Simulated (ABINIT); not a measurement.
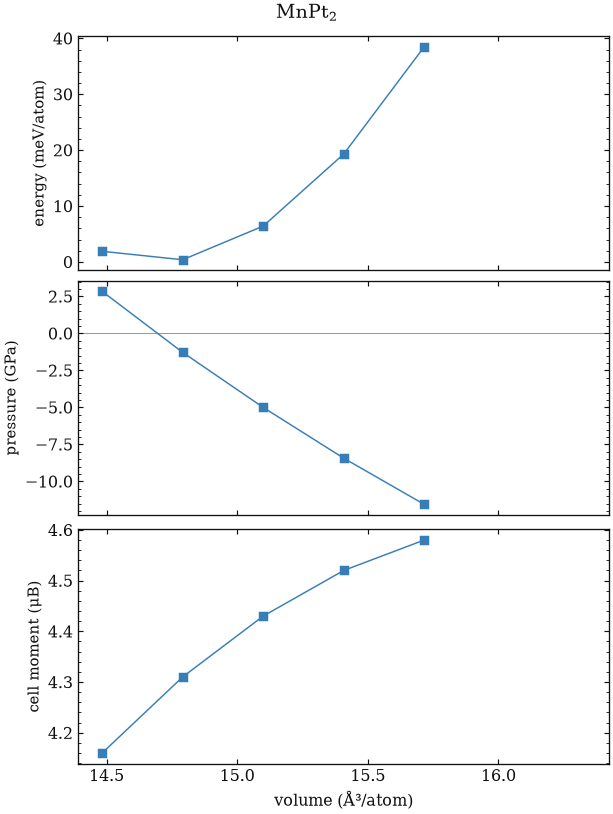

The picture above shows the energy, pressure and cell moment against volume for MnPt₂, space group P-3m1 (No. 164).

Cell as given: a = 2.858 Å, b = 2.858 Å, c = 6.533 Å, α = 90.00°, β = 90.00°, γ = 120.00°; 3 atoms.

How it was computed, with ABINIT 10.8.3: plane-wave DFT, collinear spins; energies at scaled volumes of the given cell, shape and fractions fixed, counted from the fit's minimum, third-order Birch-Murnaghan fit. Level: PBEsol, collinear spin.

- k mesh: 11×11×4
- occupations: Fermi–Dirac
- smearing width: 0.05 eV
- potentials: JTH PAW PBE v2.0
- wave cutoff: 707.5 eV
- program settings: ecut fine grid 1306.15 eV

The points at volume 16.02 Å³/atom and 16.33 Å³/atom are left out of the plot. What values does the calculation give there?

```json
{"volume (Å³/atom)": "16.02", "energy (meV/atom)": "63.37", "pressure (GPa)": "-14.34", "cell moment (μB)": "4.63"}
{"volume (Å³/atom)": "16.33", "energy (meV/atom)": "93.32", "pressure (GPa)": "-16.82", "cell moment (μB)": "4.67"}
```

Caveats: pressures at fixed basis lie under the slope of the energies; spin-orbit coupling left out, heavy elements; shape and atomic fractions are frozen while scaling, which makes layered, chain and framework solids too stiff.

Timing: the PBEsol equation of state behind this (3 atoms in its input) needed 20 min of wall time on 4 MPI ranks of Intel Xeon Platinum 8259CL (Skylake/Cascade Lake). The command was `mpirun --bind-to none -np 4 abinit run.abi > log 2>&1`. The host was shared, so the time is rough.
